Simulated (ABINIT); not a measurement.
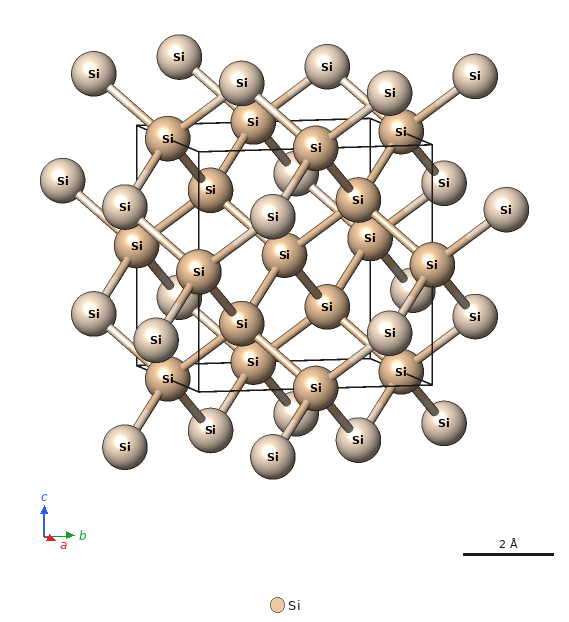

Fig. 1: The structure (ball-and-stick view of the cell 4 times as large as that of the calculation, set on its symmetry axes, seen slightly off an axis; neighbours outside the cell are drawn fainter). Near neighbours in the crystal (not all of them lie inside the picture): Si has 4 Si at 2.34 Å.

# Single-point calculation of Si

System: Si (2 atoms in the cell).
Method: Kohn-Sham DFT of a periodic cell, LDA, PseudoDojo NC SR LDA v0.4.1 standard, no spin polarisation (ABINIT 10.8.3).

The structure derives from a Materials Project entry.

The input
```
# Pseudopotentials
pp_dirpath "./"
pseudos "Si.upf"

# Structure
acell 3*1.0 Angstrom
rprim
     0.0000000000     2.6978377900     2.6978377900
     2.6978377900     0.0000000000     2.6978377900
     2.6978377900     2.6978377900     0.0000000000
ntypat 1
znucl 14
natom 2
typat 1 1
xred
     0.5000000000     0.5000000000     0.5000000000
     0.7500000000     0.7500000000     0.7500000000
chkprim 0
chksymtnons 0
tolsym 1.0e-6

# Plane-wave basis
ecut 435.382180 eV

# k points
kptopt 1
ngkpt 6 6 6
nshiftk 1
shiftk 0.0 0.0 0.0

# Exchange and correlation
ixc 7

# Bands and occupations
nband 8
occopt 3
tsmear 0.05 eV

# SCF cycle
nstep 100
tolvrs 1.0e-10

# Output
iomode 3
prtwf 0
prteig 0
prtebands 0
enunit 2
prtden 1
prtvha 1
prtvclmb 1
prtpot 1
prtelf 1
```

Run on 1 thread of Arm Neoverse V1, 24 GiB of memory available, shared host.

Launched with:
```bash
abinit run.abi > log 2>&1
```

Log
```
.Version 10.8.3 of ABINIT
 Symmetries : space group Fd -3 m (#227); Bravais cF (face-center cubic)
================================================================================
 Values of the parameters that define the memory need of the present run
     intxc =       0    ionmov =       0      iscf =       7    lmnmax =       6
     lnmax =       6     mgfft =      27  mpssoang =       3    mqgrid =    3001
     natom =       2  nloc_mem =       1    nspden =       1   nspinor =       1
    nsppol =       1      nsym =      48    n1xccc =    2501    ntypat =       1
    occopt =       3   xclevel =       1
       mpw =         823          nfft =       19683          nkpt =          16
================================================================================
================================================================================

--------------------------------------------------------------------------------
------------- Echo of variables that govern the present computation ------------
--------------------------------------------------------------------------------
 -outvars: echo values of preprocessed input variables --------
            acell      1.8897261259E+00  1.8897261259E+00  1.8897261259E+00 Bohr
              amu      2.80855000E+01
          chkprim           0
      chksymtnons           0
             ecut      1.60000000E+01 Hartree
           enunit           2
              ixc           7
         kptrlatt        6    0    0      0    6    0      0    0    6
          kptrlen      4.32594456E+01
            natom           2
            nband           8
            ngfft          27      27      27
             nkpt          16
            nstep         100
             nsym          48
           ntypat           1
           occopt           3
        prtebands           0
           prteig           0
           prtelf           1
           prtpot           1
         prtvclmb           1
           prtvha           1
            prtwf           0
            rprim      0.0000000000E+00  2.6978377900E+00  2.6978377900E+00
                       2.6978377900E+00  0.0000000000E+00  2.6978377900E+00
                       2.6978377900E+00  2.6978377900E+00  0.0000000000E+00
          spgroup         227
           tolsym      1.00000000E-06
           tolvrs      1.00000000E-10
           tsmear      1.83746611E-03 Hartree
            typat      1  1
           xangst      2.6978377900E+00  2.6978377900E+00  2.6978377900E+00
                       4.0467566850E+00  4.0467566850E+00  4.0467566850E+00
            xcart      5.0981745552E+00  5.0981745552E+00  5.0981745552E+00
                       7.6472618328E+00  7.6472618328E+00  7.6472618328E+00
             xred      5.0000000000E-01  5.0000000000E-01  5.0000000000E-01
                       7.5000000000E-01  7.5000000000E-01  7.5000000000E-01
            znucl       14.00000

================================================================================

 chkinp: Checking input parameters for consistency.

================================================================================
== DATASET  1 ==================================================================

--- !DatasetInfo
iteration_state: {dtset: 1, }
dimensions: {natom: 2, nkpt: 16, mband: 8, nsppol: 1, nspinor: 1, nspden: 1, mpw: 823, }
cutoff_energies: {ecut:  16.0, pawecutdg:  -1.0, }
electrons: {nelect:   8.00000000E+00, charge:   0.00000000E+00, occopt:   3.00000000E+00, tsmear:   1.83746611E-03, }
meta: {optdriver: 0, ionmov: 0, optcell: 0, iscf: 7, paral_kgb: 0, }
...

 Exchange-correlation functional for the present dataset will be:
  LDA: Perdew-Wang 92 LSD fit to Ceperley-Alder data - ixc=7
  J.P.Perdew and Y.Wang, PRB 45, 13244 (1992)

 Real(R)+Recip(G) space primitive vectors, cartesian coordinates (Bohr,Bohr^-1):
 R(1)=  0.0000000  5.0981746  5.0981746  G(1)= -0.0980743  0.0980743  0.0980743
 R(2)=  5.0981746  0.0000000  5.0981746  G(2)=  0.0980743 -0.0980743  0.0980743
 R(3)=  5.0981746  5.0981746  0.0000000  G(3)=  0.0980743  0.0980743 -0.0980743
 Unit cell volume ucvol=  2.6501722E+02 bohr^3
 Angles (23,13,12)=  6.00000000E+01  6.00000000E+01  6.00000000E+01 degrees

 getcut: wavevector=  0.0000  0.0000  0.0000  ngfft=  27  27  27
         ecut(hartree)=     16.000   => boxcut(ratio)=   2.00567

--- Pseudopotential description ------------------------------------------------
- pspini: atom type   1  psp file is ./Si.upf
12 -1012 2 -1 1510                            pspcod,pspxc,lmax,lloc,mmax
     nproj     2     2     2

   1.06720633E+02                                ecore*ucvol(ha*bohr**3)
--------------------------------------------------------------------------------

================================================================================

--- !BeginCycle
iteration_state: {dtset: 1, }
solver: {iscf: 7, nstep: 100, nline: 4, wfoptalg: 0, }
tolerances: {tolvrs: 1.00E-10, }
...

     iter   Etot(hartree)      deltaE(h)  residm     vres2
 ETOT  1  -8.5182889543874    -8.518E+00 2.410E-02 8.886E+00
 ETOT  2  -8.5243468270039    -6.058E-03 2.942E-03 2.767E-01
 ETOT  3  -8.5244150307365    -6.820E-05 5.905E-04 4.457E-03
 ETOT  4  -8.5244156353051    -6.046E-07 7.294E-05 1.141E-05
 ETOT  5  -8.5244156367827    -1.478E-09 1.313E-04 2.660E-08
 ETOT  6  -8.5244156367875    -4.757E-12 2.580E-05 2.083E-10
 ETOT  7  -8.5244156367875     7.105E-15 2.652E-05 7.328E-13

 At SCF step    7       vres2   =  7.33E-13 < tolvrs=  1.00E-10 =>converged.

 Compute ELF
--------------------------------------------------------------------------------

 Compute kinetic energy density

 Compute gradient of the electron density
 Electron Localization Function (ELF) [min:0;max:1]
)     Maximum=    9.5398E-01  at reduced coord.    0.6296    0.6296    0.6296
)     Minimum=    1.4413E-05  at reduced coord.    0.7407    0.7407    0.7407
   Integrated=    1.1405E+02

--------------------------------------------------------------------------------
 End of ELF section

 Cartesian components of stress tensor (hartree/bohr^3)
  sigma(1 1)=  1.20563045E-06  sigma(3 2)=  0.00000000E+00
  sigma(2 2)=  1.20563045E-06  sigma(3 1)=  0.00000000E+00
  sigma(3 3)=  1.20563045E-06  sigma(2 1)=  0.00000000E+00

--- !ResultsGS
iteration_state: {dtset: 1, }
comment   : Summary of ground state results
lattice_vectors:
- [  0.0000000,   5.0981746,   5.0981746, ]
- [  5.0981746,   0.0000000,   5.0981746, ]
- [  5.0981746,   5.0981746,   0.0000000, ]
lattice_lengths: [   7.20991,    7.20991,    7.20991, ]
lattice_angles: [ 60.000,  60.000,  60.000, ] # degrees, (23, 13, 12)
lattice_volume:   2.6501722E+02
convergence: {deltae:  7.105E-15, res2:  7.328E-13, residm:  2.652E-05, diffor: null, }
etotal    :  -8.52441564E+00
entropy   :   0.00000000E+00
fermie    :   1.88818094E-01
cartesian_stress_tensor: # hartree/bohr^3
- [  1.20563045E-06,   0.00000000E+00,   0.00000000E+00, ]
- [  0.00000000E+00,   1.20563045E-06,   0.00000000E+00, ]
- [  0.00000000E+00,   0.00000000E+00,   1.20563045E-06, ]
pressure_GPa:  -3.5471E-02
xred      :
- [  5.0000E-01,   5.0000E-01,   5.0000E-01, Si]
- [  7.5000E-01,   7.5000E-01,   7.5000E-01, Si]
cartesian_forces: # hartree/bohr
- [ -0.00000000E+00,  -0.00000000E+00,  -0.00000000E+00, ]
- [ -0.00000000E+00,  -0.00000000E+00,  -0.00000000E+00, ]
force_length_stats: {min:   0.00000000E+00, max:   0.00000000E+00, mean:   0.00000000E+00, }
...

 Integrated electronic density in atomic spheres:
 ------------------------------------------------
 Atom  Sphere_radius  Integrated_density
    1        2.00000          1.78554317
    2        2.00000          1.78664613
================================================================================

 ----iterations are completed or convergence reached----

 Mean square residual over all n,k,spin=   40.472E-08; max=  26.523E-06
 reduced coordinates (array xred) for    2 atoms
       0.500000000000      0.500000000000      0.500000000000
       0.750000000000      0.750000000000      0.750000000000
 rms dE/dt=  0.0000E+00; max dE/dt=  0.0000E+00; dE/dt below (all hartree)
    1       0.000000000000      0.000000000000      0.000000000000
    2       0.000000000000      0.000000000000      0.000000000000

 cartesian coordinates (angstrom) at end:
    1      2.69783779000000     2.69783779000000     2.69783779000000
    2      4.04675668500000     4.04675668500000     4.04675668500000

 cartesian forces (hartree/bohr) at end:
    1     -0.00000000000000    -0.00000000000000    -0.00000000000000
    2     -0.00000000000000    -0.00000000000000    -0.00000000000000
 frms,max,avg= 0.0000000E+00 0.0000000E+00   0.000E+00  0.000E+00  0.000E+00 h/b

 cartesian forces (eV/Angstrom) at end:
    1     -0.00000000000000    -0.00000000000000    -0.00000000000000
    2     -0.00000000000000    -0.00000000000000    -0.00000000000000
 frms,max,avg= 0.0000000E+00 0.0000000E+00   0.000E+00  0.000E+00  0.000E+00 e/A
 length scales=  1.889726125908  1.889726125908  1.889726125908 bohr
              =  1.000000000000  1.000000000000  1.000000000000 angstroms
 Fermi (or HOMO) energy (hartree) =   0.18882   Average Vxc (hartree)=  -0.34962
 Eigenvalues (hartree) for nkpt=  16  k points:
 kpt#   1, nband=  8, wtk=  0.00463, kpt=  0.0000  0.0000  0.0000 (reduced coord)
  -0.26530    0.17922    0.17922    0.17922    0.27256    0.27256    0.27256    0.30380
      occupation numbers for kpt#   1
   2.00000    1.98928    1.98928    1.98928    0.00000    0.00000    0.00000    0.00000
 prteigrs : prtvol=0 or 1, do not print more k-points.

 Fermi (or HOMO) energy (eV) =   5.13800   Average Vxc (eV)=  -9.51354
 Eigenvalues (   eV  ) for nkpt=  16  k points:
 kpt#   1, nband=  8, wtk=  0.00463, kpt=  0.0000  0.0000  0.0000 (reduced coord)
  -7.21913    4.87684    4.87684    4.87684    7.41665    7.41665    7.41665    8.26695
 prteigrs : prtvol=0 or 1, do not print more k-points.

--- !EnergyTerms
iteration_state     : {dtset: 1, }
comment             : Components of total free energy in Hartree
kinetic             :  3.10700461644916E+00
hartree             :  5.41592410529491E-01
xc                  : -3.11094511198808E+00
Ewald energy        : -8.45290483609942E+00
psp_core            :  4.02693198745171E-01
local_psp           : -2.32922943232769E+00
non_local_psp       :  1.31737729731298E+00
internal            : -8.52441185737838E+00
'-kT*entropy'       : -3.77940906772019E-06
total_energy        : -8.52441563678745E+00
total_energy_eV     : -2.31961166413903E+02
band_energy         : -7.33260375869972E-02
...

 Cartesian components of stress tensor (hartree/bohr^3)
  sigma(1 1)=  1.20563045E-06  sigma(3 2)=  0.00000000E+00
  sigma(2 2)=  1.20563045E-06  sigma(3 1)=  0.00000000E+00
  sigma(3 3)=  1.20563045E-06  sigma(2 1)=  0.00000000E+00

-Cartesian components of stress tensor (GPa)         [Pressure= -3.5471E-02 GPa]
- sigma(1 1)=  3.54708724E-02  sigma(3 2)=  0.00000000E+00
- sigma(2 2)=  3.54708724E-02  sigma(3 1)=  0.00000000E+00
- sigma(3 3)=  3.54708724E-02  sigma(2 1)=  0.00000000E+00

== END DATASET(S) ==============================================================
================================================================================

 -outvars: echo values of variables after computation  --------
            acell      1.8897261259E+00  1.8897261259E+00  1.8897261259E+00 Bohr
           etotal     -8.5244156368E+00
            fcart     -0.0000000000E+00 -0.0000000000E+00 -0.0000000000E+00
                      -0.0000000000E+00 -0.0000000000E+00 -0.0000000000E+00
            rprim      0.0000000000E+00  2.6978377900E+00  2.6978377900E+00
                       2.6978377900E+00  0.0000000000E+00  2.6978377900E+00
                       2.6978377900E+00  2.6978377900E+00  0.0000000000E+00
           strten      1.2056304471E-06  1.2056304471E-06  1.2056304471E-06
                       0.0000000000E+00  0.0000000000E+00  0.0000000000E+00
           xangst      2.6978377900E+00  2.6978377900E+00  2.6978377900E+00
                       4.0467566850E+00  4.0467566850E+00  4.0467566850E+00
             xred      5.0000000000E-01  5.0000000000E-01  5.0000000000E-01
                       7.5000000000E-01  7.5000000000E-01  7.5000000000E-01
 Calculation completed.
```

Results in brief

| quantity | value |
| --- | --- |
| outcome | converged |
| space group (tolerance 0.01 Å) | Fd-3m (227) |
| electrons treated | 8 |
| free energy | −231.9612 eV |
| Fermi energy | 5.138 eV |
| gap on the k-point mesh | 0.58 eV |
| pressure | −0.04 GPa |
| largest force (length of the vector) | under 0.001 eV/Å |
| wall time | 2.9 s |
| peak memory | 0.07 GiB |
